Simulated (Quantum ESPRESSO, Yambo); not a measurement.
CdS (Hawleyite), treated twice.

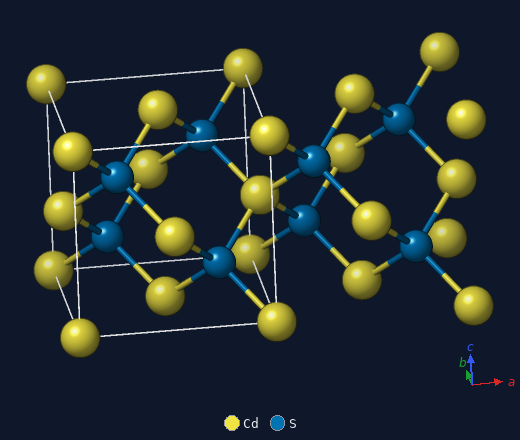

The structure (cadmium yellow, sulfur blue). Bonds to atoms that aren't drawn are left out. 2×1×1 conventional cells are drawn. Some periodic images of atoms are drawn too.

It takes space group F-43m (No. 216, cubic). The conventional cell has a = 5.833 Å, b = 5.833 Å, c = 5.833 Å, α = 90.00°, β = 90.00°, γ = 90.00°. Cd has 4 S at 2.53 Å nearest. Nearest to S lie 4 Cd at 2.53 Å. Farther neighbours and most contacts between anions are not listed.

```xyz
2
Lattice="0.0000 2.9165 2.9165 2.9165 0.0000 2.9165 2.9165 2.9165 0.0000" Properties=species:S:1:pos:R:3 pbc="T T T"
Cd    0.0000    0.0000    0.0000
S     1.4582    1.4583    1.4582
```

The cell and positions come from the Crystallography Open Database and are kept as given unless a step says otherwise.

The first (Yambo, G0W0 on PBE, norm-conserving files, 4×4×4 mesh, 125 bands, screening to 163.3 eV, Godby-Needs plasmon pole) moved the gap on the mesh from 1.14 eV to 2.13 eV.

Q: What gap does the second give (Yambo, evGW0 on PBE, norm-conserving files, 4×4×4 mesh, 125 bands, screening to 163.3 eV, Godby-Needs plasmon pole, carried to self-consistency)?

2.25 eV, that is +0.12 eV from the first. Updating the levels in G widens the gap a little.

The 4×4×4 mesh is coarse for this cell, which bears on the long-range parts of exchange and screening.

The many-body steps are scalar-relativistic: spin-orbit coupling is not in them.

Wall times in the study that this comes from, which may hold more runs than are used here (PBE, CdS, 2 atoms, cutoff 94 Ry), all on 4 MPI ranks of Arm Neoverse V1, shared host:

| program | run | k-mesh | bands | wall time |
| --- | --- | --- | --- | --- |
| Quantum ESPRESSO's pw.x | SCF | 6×6×6 | – | 8.9 s |
| Quantum ESPRESSO's pw.x | states at fixed density | 4×4×4 | 125 | 14 s |

Each time is that of one step. Some steps read the files of earlier runs, which need not all be listed here.

[Paths, hosts, dates, memory and timing lines, banners, echoed tables and standing remarks are left out of the program output.]

[Logs are printed without paths, hosts, clocks, repeated set-up lines and the standing remarks that a program may print on its own settings, such as how far it seeks lower states.]

[Runs of the session that timed out or met a known fault of the program may be left out.]

[Hosts, paths, dates, database ids (printed as entryN), source tags and the programs' standing remarks are cut or masked in the printed files.]

[This study's Quantum ESPRESSO runs used version 7.5.]
